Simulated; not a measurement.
**Geometry relaxation, with input and output: EuRe₂O₈ (part 1 of 3)**

System: EuRe₂O₈ (P-3, 11 atoms in the cell).
Method: DFT PBEsol+U, scalar-relativistic, plane waves, PAW, Ueff = 6 eV on Eu f, spin-polarised.

The structure derives from a Materials Project entry. Figures and captions count atoms from 1; the log counts them from 0 in places.

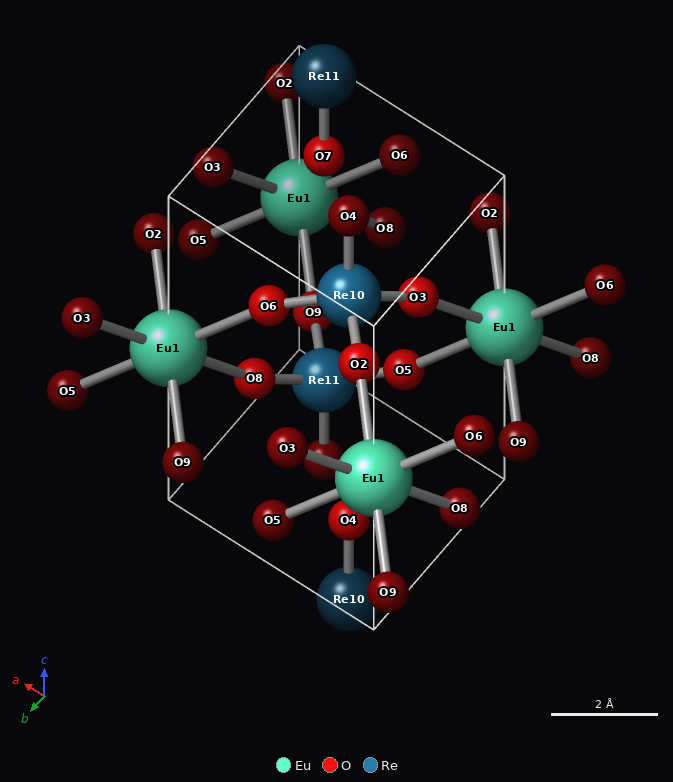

*The structure as given in the input (ball-and-stick view of the cell of the calculation, seen at an oblique angle; neighbours outside the cell are drawn fainter; atoms are numbered from 1 in the order of the input). An atom can appear more than once, as a periodic image.*

Near neighbours in the periodic cell (some may lie outside the picture): Eu has 6 O at 2.46 Å; O has 1 Eu at 2.46 Å and 1 Re at 1.74 Å; O has 1 Re at 1.71 Å; Re has 4 O at 1.71 to 1.74 Å.

The input:
```yaml
crystal:
  lattice:
    - [6.4001291365, 0.0, 0.0]
    - [-3.2000645683, 5.5426744197, 0.0]
    - [0.0, 0.0, 6.5511078299]
  atoms:
    - { symbol: Eu, position: [0.0, 0.0, 0.5], spin: 7.37 }
    - { symbol: O, position: [0.1873094758, 0.8164224108, 0.705212604] }
    - { symbol: O, position: [0.1835775892, 0.370887065, 0.705212604] }
    - { symbol: O, position: [0.3333333333, 0.6666666667, 0.0548607312] }
    - { symbol: O, position: [0.370887065, 0.1873094758, 0.294787396] }
    - { symbol: O, position: [0.629112935, 0.8126905242, 0.705212604] }
    - { symbol: O, position: [0.6666666667, 0.3333333333, 0.9451392688] }
    - { symbol: O, position: [0.8164224108, 0.629112935, 0.294787396] }
    - { symbol: O, position: [0.8126905242, 0.1835775892, 0.294787396] }
    - { symbol: Re, position: [0.3333333333, 0.6666666667, 0.7934090518] }
    - { symbol: Re, position: [0.6666666667, 0.3333333333, 0.2065909482] }
basis:
  ecutwfc: 420
kpoints:
  mp_grid: { grid: [6, 6, 4] }
hamiltonian:
  xc: pbesol
  hubbard: { sites: [{ species: Eu, l: f, u_eff: 6.0 }] }
scf:
  occupations: { method: gaussian, width: 0.02 }
  lower_state_search: "off"
output:
  forces: true
  stress: true
  eigenvalues: true
  populations: true
  hubbard: { sites: [{ species: Eu, l: f }] }
  write_density: true
  write_potential: true
  elf: true
  volumetric_format: npy
magnetization:
  spin_polarized: true
relax:
  adjacent_minimum: "off"
  f_tol: 0.005
  max_steps: 80
  cell: { stress_tol: 0.05 }
```

Command:
```bash
dft run input.yaml --threads 8 --pin off --max-ram 14336MiB --backend cpu --events-out ev --progress --plain --runs-dir out
```

What the program printed:
```
Eu: projections on atomic orbitals take those of the free atom [Kr 4d10] 4f7 5s2 5p6 5d0 6s2, of charge +0.00 (hamiltonian.pseudopotentials.projection_atoms); the dataset's partial waves leave at most 1.0e-3 of an orbital's norm unspanned inside its sphere
O: projections on atomic orbitals take those of the free atom [He] 2s2 2p4, of charge +0.00 (hamiltonian.pseudopotentials.projection_atoms); the dataset's partial waves leave at most 1.9e-8 of an orbital's norm unspanned inside its sphere
Re: projections on atomic orbitals take those of the free atom [Kr 4d10 4f14] 5s2 5p6 5d5 6s2, of charge +0.00 (hamiltonian.pseudopotentials.projection_atoms); the dataset's partial waves leave at most 7.1e-5 of an orbital's norm unspanned inside its sphere
Engine: dft, aarch64-unknown-linux-gnu
Pseudopotentials: kind: paw
Pseudopotential: Eu, paw, valence charge 17, recommended cutoff 420 eV (normal), Eu.paw
Pseudopotential: O, paw, valence charge 6, recommended cutoff 420 eV (normal), O.paw
Pseudopotential: Re, paw, valence charge 15, recommended cutoff 420 eV (normal), Re.paw
Functional definition: PBEsol
  exchange = pbesol_x
  correlation = pbesol_c
Crystal: 11 atoms, lattice volume = 232.393 Å³
Basis set: ecut = 420 eV, 4569 PW (Γ), exchange–correlation on 90×90×90 points (8 copies of the dense FFT grid, shifted against one another)
Bands: 63, of which v1, the nominal top of the filled ones, is band 48 counted from 1 (47 counted from 0)
Symmetry: 6 space group operations
Space group: P-3 (ITA 147), of the structure as read, at distance tolerance 6.1e-5 Å
Magnetic group: BNS 147.13 (UNI 1243), of the structure as read, at distance tolerance 6.1e-5 Å
k-points: 30 of 144
Non-local potential: Eu, projectors of the file, l = 0: 3, l = 1: 2, l = 2: 2, l = 3: 3
Non-local potential: O, projectors of the file, l = 0: 2, l = 1: 2, l = 2: 1
Non-local potential: Re, projectors of the file, l = 0: 3, l = 1: 2, l = 2: 2, l = 3: 1
PAW form: soft (Blöchl's): semilocal exchange-correlation on the pseudo side does not see the compensation charge
PAW frozen core: Eu, regenerated for the run's functional, and the local potential with it (the file was generated under x = pbe(κ = 0.804, μ = 0.2195149727645171), c = pbe(β = 0.06672455060314922))
PAW frozen core: O, regenerated for the run's functional, and the local potential with it (the file was generated under x = pbe(κ = 0.804, μ = 0.2195149727645171), c = pbe(β = 0.06672455060314922))
PAW frozen core: Re, regenerated for the run's functional, and the local potential with it (the file was generated under x = pbe(κ = 0.804, μ = 0.2195149727645171), c = pbe(β = 0.06672455060314922))
PAW one-centre angular grid: Eu, 590 points (default); XC on 64 Gauss nodes
PAW one-centre angular grid: O, 110 points (default); XC on 64 Gauss nodes
PAW one-centre angular grid: Re, 590 points (default); XC on 64 Gauss nodes
Initial density: superposition of atomic densities (chi_scale 0.1, normalization cell, long waves kept (reshape's long-wave potential 0.28 eV rms))
Starting moments: Σ|m| = 7.37 μB on 1 of 11 sites
Initial wavefunctions: pseudopotential atomic-orbital guess
Functional: x = pbesol(κ = 0.804, μ = 0.12345679012345678), c = pbesol(β = 0.046)
SCF iter   1: F=—  HF=-34629.460709 eV  |F-HF|=—  |Δ(HF+E_count)|=         —  Δρ=2.27e-1 (↑2.27e-1 ↓1.19e-1)  dr2=3.54e2  dr2_m=1.16e1  M=1.431 μB ∫|m|=2.001 μB  β_m=0.30  ethr=3.10e-3  ⟨swp⟩=6.5  Hψ=14155  notcnv=0  defer=10
preconditioner: auto → none  [metal: Δε(μ)=0.002 eV  Ē_g=12.861 eV  σ=0.020 eV  W_gap=0.05  n_scr=58 (ndim 8)  ℏωp=21.4 eV  f_vac=0.192  D(μ)=47.15/eV (n_scr^D=864)  sad-step TF]
SCF iter   2: F=—  HF=-34678.980701 eV  |F-HF|=—  |Δ(HF+E_count)|=    4.95e1  Δρ=3.88e-1 (↑2.18e-1 ↓3.88e-1)  dr2=8.52e2  dr2_m=1.87e1  M=0.281 μB ∫|m|=0.395 μB  β_m=0.30  ethr=3.10e-3  ⟨swp⟩=5.6  Hψ=13168  notcnv=0  defer=440
SCF iter   3: F=—  HF=-34623.410223 eV  |F-HF|=—  |Δ(HF+E_count)|=    5.56e1  Δρ=1.84e-1 (↑1.84e-1 ↓1.47e-1)  dr2=1.33e1  dr2_m=5.63e1  M=7.000 μB ∫|m|=7.103 μB  β_m=1.00  ethr=3.10e-3  ⟨swp⟩=11.1  Hψ=19362  notcnv=0  defer=531
SCF iter   4: F=—  HF=-34614.728145 eV  |F-HF|=—  |Δ(HF+E_count)|=    8.68e0  Δρ=3.99e-2 (↑3.99e-2 ↓1.96e-2)  dr2=2.54e0  dr2_m=1.09e0  M=7.000 μB ∫|m|=7.127 μB  β_m=1.00  ethr=3.10e-3  ⟨swp⟩=7.1  Hψ=13141  notcnv=0  defer=544
SCF iter   5: F=—  HF=-34619.825688 eV  |F-HF|=—  |Δ(HF+E_count)|=    5.10e0  Δρ=2.39e-2 (↑2.39e-2 ↓1.05e-2)  dr2=1.58e0  dr2_m=2.10e-1  M=7.000 μB ∫|m|=7.110 μB  β_m=0.30  ethr=2.68e-3  ⟨swp⟩=3.6  Hψ=5872  notcnv=0  defer=534
Mixer restart at iter 5: flushing history
spin-set hold released at iteration 5 (site moments contracting): the magnetisation degrees of freedom join the quasi-Newton model from the next iteration; the mixer history was flushed
SCF iter   6: F=—  HF=-34623.320092 eV  |F-HF|=—  |Δ(HF+E_count)|=    3.49e0  Δρ=8.64e-3 (↑8.64e-3 ↓6.09e-3)  dr2=1.88e-1  dr2_m=2.58e-2  M=7.000 μB ∫|m|=7.078 μB  β_m=0.51  ethr=1.66e-3  ⟨swp⟩=4.5  Hψ=7439  notcnv=0  defer=529
SCF iter   7: F=—  HF=-34627.146491 eV  |F-HF|=—  |Δ(HF+E_count)|=    3.83e0  Δρ=1.22e-2 (↑1.22e-2 ↓8.43e-3)  dr2=8.65e-1  dr2_m=2.38e-2  M=7.000 μB ∫|m|=7.096 μB  β_m=0.45  ethr=1.98e-4  ⟨swp⟩=4.6  Hψ=8738  notcnv=0  defer=542
SCF iter   8: F=—  HF=-34627.159697 eV  |F-HF|=—  |Δ(HF+E_count)|=   1.32e-2  Δρ=4.72e-3 (↑4.54e-3 ↓4.72e-3)  dr2=2.22e-1  dr2_m=5.12e-3  M=7.000 μB ∫|m|=7.085 μB  β_m=0.35  ethr=1.98e-4  ⟨swp⟩=5.2  Hψ=8376  notcnv=0  defer=544
SCF iter   9: F=—  HF=-34627.129627 eV  |F-HF|=—  |Δ(HF+E_count)|=   3.01e-2  Δρ=1.79e-3 (↑1.79e-3 ↓1.66e-3)  dr2=1.40e-3  dr2_m=5.84e-3  M=7.000 μB ∫|m|=7.085 μB  β_m=0.48  ethr=1.98e-4  ⟨swp⟩=3.8  Hψ=6069  notcnv=0  defer=531
SCF iter  10: F=—  HF=-34627.134138 eV  |F-HF|=—  |Δ(HF+E_count)|=   4.51e-3  Δρ=8.68e-4 (↑6.46e-4 ↓8.68e-4)  dr2=3.91e-3  dr2_m=5.71e-4  M=7.000 μB ∫|m|=7.088 μB  β_m=0.41  ethr=1.47e-6  ⟨swp⟩=3.4  Hψ=6798  notcnv=0  defer=543
SCF iter  11: F=—  HF=-34627.134058 eV  |F-HF|=—  |Δ(HF+E_count)|=   7.98e-5  Δρ=4.13e-4 (↑2.75e-4 ↓4.13e-4)  dr2=9.70e-4  dr2_m=8.26e-5  M=7.000 μB ∫|m|=7.089 μB  β_m=0.33  ethr=1.47e-6  ⟨swp⟩=2.9  Hψ=6221  notcnv=0  defer=527
SCF iter  12: F=—  HF=-34627.134012 eV  |F-HF|=—  |Δ(HF+E_count)|=   4.59e-5  Δρ=8.71e-5 (↑7.37e-5 ↓8.71e-5)  dr2=1.67e-5  dr2_m=9.80e-6  M=7.000 μB ∫|m|=7.089 μB  β_m=0.46  ethr=1.02e-6  ⟨swp⟩=2.1  Hψ=4795  notcnv=0  defer=520
SCF iter  13: F=—  HF=-34627.133806 eV  |F-HF|=—  |Δ(HF+E_count)|=   2.06e-4  Δρ=2.27e-5 (↑2.04e-5 ↓2.27e-5)  dr2=2.79e-6  dr2_m=2.50e-7  M=7.000 μB ∫|m|=7.090 μB  β_m=0.47  ethr=1.76e-8  ⟨swp⟩=2.1  Hψ=6019  notcnv=0  defer=519
iter 14 did not close the SCF: its close was put off until two iterations running show no level that it waits for move by more than its bar (scf_convergence_deferred on its scf_iter line)
SCF iter  14: F=-34627.133806 eV  HF=-34627.133806 eV  |F-HF|=8.35e-9  |Δ(HF+E_count)|=   5.43e-7  Δρ=7.46e-6 (↑6.13e-6 ↓7.46e-6)  dr2=8.95e-8  dr2_m=5.97e-8  M=7.000 μB ∫|m|=7.090 μB  β_m=0.63  ethr=1.05e-10  ⟨swp⟩=21.9  Hψ=39017  notcnv=0
iter 15 did not close the SCF: its close was put off until two iterations running show no level that it waits for move by more than its bar (scf_convergence_deferred on its scf_iter line)
SCF iter  15: F=-34627.133806 eV  HF=-34627.133806 eV  |F-HF|=5.79e-9  |Δ(HF+E_count)|=   3.02e-8  Δρ=2.71e-6 (↑1.63e-6 ↓2.71e-6)  dr2=4.71e-9  dr2_m=8.46e-9  M=7.000 μB ∫|m|=7.090 μB  β_m=0.74  ethr=9.42e-11  ⟨swp⟩=7.4  Hψ=23411  notcnv=0
SCF iter  16: F=-34627.133806 eV  HF=-34627.133806 eV  |F-HF|=1.54e-9  |Δ(HF+E_count)|=   9.31e-9  Δρ=8.10e-7 (↑8.10e-7 ↓3.25e-7)  dr2=2.00e-9  dr2_m=3.54e-10  M=7.000 μB ∫|m|=7.090 μB  ethr=4.95e-12  ⟨swp⟩=6.5  Hψ=21854  notcnv=0
SCF 1 converged in 16 iterations: F = -34627.133806 eV  dr2 = 2.00e-9
  greatest PAW one-centre occupation: 1.000 electrons in one spin orbital (limit 2), on the Eu atom at site 0 (counted from 0), in its partial waves of l = 0
relax step   1: F+E_penalty+E_count = -34627.13380592 eV  Δ(F+E_penalty+E_count) = +0.000e0 eV  max|allowed force component| = 1.240e-2 eV/Å  Δτ_max = 0.0000 Å  P = +0.036 GPa  Ω = 232.393 Å³  (16 SCF iters, dr2 threshold 1.00e-7 eV, accepted)
Crystal: 11 atoms, lattice volume = 232.986 Å³
Initial density: handed on by an earlier stage of this run
Starting moments: Σ|m| = 7.37 μB on 1 of 11 sites; this step starts from the density that it was given
Initial wavefunctions: those handed on with the density
iter 1 solved again at ethr=1.08e-6 eV; its pass at ethr=3.10e-3 eV (dr2=1.02e-3 eV) is discarded
SCF iter   1: F=—  HF=-34627.132557 eV  |F-HF|=—  |Δ(HF+E_count)|=         —  Δρ=4.99e-4 (↑4.99e-4 ↓4.94e-4)  dr2=1.03e-3  dr2_m=7.20e-5  M=7.000 μB ∫|m|=7.090 μB  β_m=0.30  ethr=1.08e-6  ⟨swp⟩=2.5  Hψ=14930  notcnv=0
preconditioner: auto → Resta (q_TF=auto, 2.349 Å⁻¹)  ε∞=3.9  [insulator: Δε(μ)=1.745 eV  Ē_g=12.476 eV  σ=0.020 eV  W_gap=1.00  n_scr=58 (ndim 8)  ℏωp=21.3 eV  f_vac=0.317  D(μ)=0.00/eV (n_scr^D=0)  ε∞_Penn≈3.9]
spin=Collinear: Resta preconditioning applied to the charge; magnetization (m = ρ↑ − ρ↓) channel mixes plain (no charge-response kernel on spin).
SCF iter   2: F=—  HF=-34627.132435 eV  |F-HF|=—  |Δ(HF+E_count)|=   1.21e-4  Δρ=3.34e-4 (↑3.34e-4 ↓3.31e-4)  dr2=3.39e-4  dr2_m=3.87e-5  M=7.000 μB ∫|m|=7.090 μB  β_m=0.45  ethr=1.08e-6  ⟨swp⟩=1.0  Hψ=3780  notcnv=0
SCF iter   3: F=—  HF=-34627.132394 eV  |F-HF|=—  |Δ(HF+E_count)|=   4.14e-5  Δρ=1.70e-4 (↑1.70e-4 ↓1.68e-4)  dr2=1.39e-4  dr2_m=8.58e-6  M=7.000 μB ∫|m|=7.090 μB  β_m=0.50  ethr=3.57e-7  ⟨swp⟩=2.5  Hψ=5327  notcnv=0
SCF iter   4: F=—  HF=-34627.132377 eV  |F-HF|=—  |Δ(HF+E_count)|=   1.68e-5  Δρ=2.07e-5 (↑2.02e-5 ↓2.07e-5)  dr2=4.08e-6  dr2_m=1.50e-8  M=7.000 μB ∫|m|=7.090 μB  β_m=0.63  ethr=1.47e-7  ⟨swp⟩=2.6  Hψ=5947  notcnv=0
SCF iter   5: F=—  HF=-34627.132180 eV  |F-HF|=—  |Δ(HF+E_count)|=   1.97e-4  Δρ=1.46e-5 (↑1.43e-5 ↓1.46e-5)  dr2=1.97e-6  dr2_m=4.56e-9  M=7.000 μB ∫|m|=7.090 μB  β_m=0.65  ethr=4.30e-9  ⟨swp⟩=2.0  Hψ=5181  notcnv=0
SCF iter   6: F=—  HF=-34627.132181 eV  |F-HF|=—  |Δ(HF+E_count)|=   4.24e-7  Δρ=3.15e-6 (↑3.12e-6 ↓3.15e-6)  dr2=1.15e-7  dr2_m=9.23e-10  M=7.000 μB ∫|m|=7.090 μB  β_m=0.82  ethr=2.08e-9  ⟨swp⟩=2.2  Hψ=5245  notcnv=0
SCF iter   7: F=—  HF=-34627.132181 eV  |F-HF|=—  |Δ(HF+E_count)|=   1.54e-7  Δρ=2.97e-6 (↑2.97e-6 ↓7.54e-7)  dr2=2.50e-8  dr2_m=4.51e-9  M=7.000 μB ∫|m|=7.090 μB  β_m=0.69  ethr=1.21e-10  ⟨swp⟩=2.0  Hψ=6003  notcnv=0
SCF iter   8: F=-34627.132181 eV  HF=-34627.132181 eV  |F-HF|=5.10e-9  |Δ(HF+E_count)|=   2.08e-9  Δρ=9.02e-7 (↑9.02e-7 ↓5.62e-7)  dr2=5.79e-9  dr2_m=2.21e-10  M=7.000 μB ∫|m|=7.090 μB  ethr=1.01e-11  ⟨swp⟩=13.1  Hψ=26096  notcnv=0
SCF 2 converged in 8 iterations: F = -34627.132181 eV  dr2 = 5.79e-9
relax step   2: F+E_penalty+E_count = -34627.13218069 eV  Δ(F+E_penalty+E_count) = +1.625e-3 eV  max|allowed force component| = 6.032e-3 eV/Å  Δτ_max = 0.0065 Å  P = -0.001 GPa  Ω = 232.986 Å³  energy of the carried Pulay correction = -1.749e-3 eV  (8 SCF iters, dr2 threshold 9.61e-9 eV, accepted)
Crystal: 11 atoms, lattice volume = 233.080 Å³
iter 1 solved again at ethr=1.92e-7 eV; its pass at ethr=3.10e-3 eV (dr2=1.83e-4 eV) is discarded
```

Timing: the PBEsol+U cell relaxation behind this (11 atoms in its input) took 60 s of wall time on 8 threads of Arm Neoverse V1, with a peak memory of 1.6 GiB. The host was shared, so the time is rough. The program was a development build.
